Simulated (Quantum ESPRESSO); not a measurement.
# Energy along a hop: V_O in Li₂O

An O vacancy in Li₂O (Fm3̄m), in a supercell of 81 atoms with charge +2. A path for an O atom between two relaxed sites was found by the nudged elastic band method with three images, the highest of which climbs to the saddle (PBEsol, Quantum ESPRESSO). Points are images; the line only guides the eye.

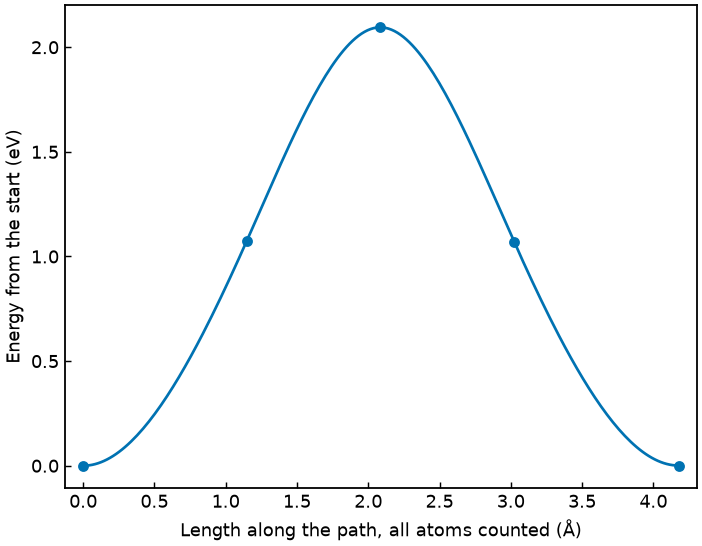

The barrier is 2.10 eV, the same both ways to within 0.01 eV. With an assumed attempt frequency of 10¹³ per second, that means practically no hops at 400 K. No image-charge correction is applied; it largely cancels along a path at fixed charge.

Values given without a source come from calculations.

Cost of the run (Quantum ESPRESSO's neb.x, nudged elastic band, PBEsol, Li27O13, 80 atoms, charge +2, cutoff 544.2 eV): 35 min of wall time on 4 MPI ranks of Intel Xeon Platinum 8259CL at 2.50GHz (Skylake/Cascade Lake), shared host.

[This study's Quantum ESPRESSO runs used version 7.5.]
